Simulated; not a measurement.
MnSe

```cif
data_structure
_symmetry_space_group_name_H-M 'P 1'
_symmetry_Int_Tables_number 1
_cell_length_a 5.3821
_cell_length_b 5.3821
_cell_length_c 5.3821
_cell_angle_alpha 90.000
_cell_angle_beta 90.000
_cell_angle_gamma 90.000
_cell_volume 155.91
loop_
_atom_site_label
_atom_site_type_symbol
_atom_site_fract_x
_atom_site_fract_y
_atom_site_fract_z
_atom_site_occupancy
Mn1 Mn 0.00000 0.00000 0.00000 1
Mn2 Mn 0.50000 0.50000 0.00000 1
Mn3 Mn 0.50000 0.00000 0.50000 1
Mn4 Mn 0.00000 0.50000 0.50000 1
Se1 Se 0.50000 0.00000 0.00000 1
Se2 Se 0.00000 0.50000 0.00000 1
Se3 Se 0.00000 0.00000 0.50000 1
Se4 Se 0.50000 0.50000 0.50000 1
```

Space group Fm-3m; spin-polarised.

Level of theory: DFT PBE, scalar-relativistic, plane waves, PAW.

The density is the valence pseudo-density of a PAW calculation; it isn't the true density close to the nuclei.

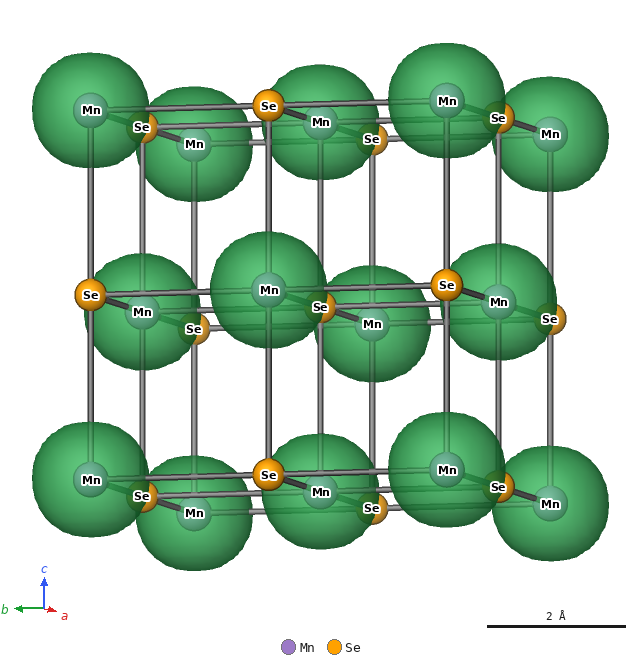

Figure 1. Isosurface of the magnetisation density (up minus down) at +0.3 e/Å³ (green), seen at an oblique angle. Sticks mark near contacts.

**Describe the spin distribution.**

The spin density sits on Mn: +4.2 μB (×4) in one cell of 8 atoms, with smaller moments on Se (up to +0.10 μB): parallel moments, as they must be, since the calculation's own cell holds one magnetic site. The cell of the calculation (2 atoms) carries 4.6 μB of net spin moment.

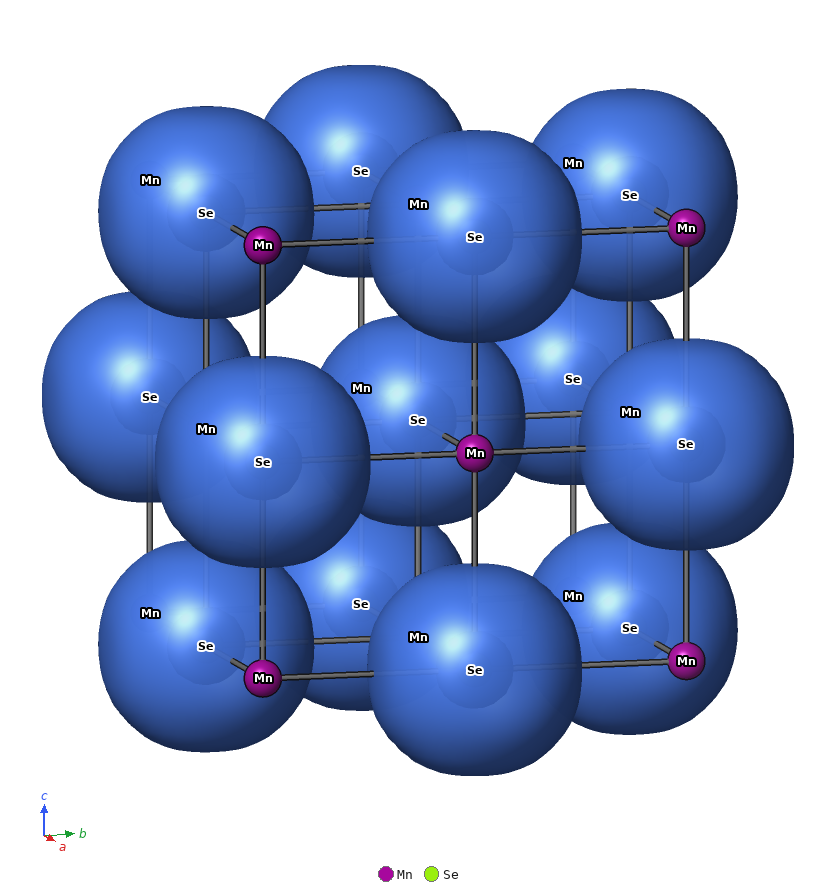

Figure 2. Isosurface of the ELF at 0.55 (blue), seen slightly off an axis. Only the valence region is drawn (cores and ρ < 0.01 e/Å³ removed). Sticks mark near contacts.

**Where are the electrons localised?**

The ELF exceeds this value in four regions wrapped around Se (the valence shell of each), counted in one cell of 8 atoms. Any copies at cell faces, edges or corners count once. Along the contacts the grid gives the following. Mn–Se (2.69 Å): the ELF is about 0.45 at the midpoint.

**Metal or insulator at this level of theory?**

It is gapless in this calculation (a metal or semimetal); semilocal functionals without U, or without the true magnetic order, often close the gap of such compounds.

Time and hardware: the PBE single point behind this (2 atoms in its input) took 22 s (wall time) on one thread of Arm Neoverse V2, with a peak memory of 0.52 GiB. Command: `dft run input.yaml --threads 1 --pin off --max-ram 2048MiB --backend cpu --events-out ev --progress --plain --runs-dir out`. The host was shared, and the program was a development build.
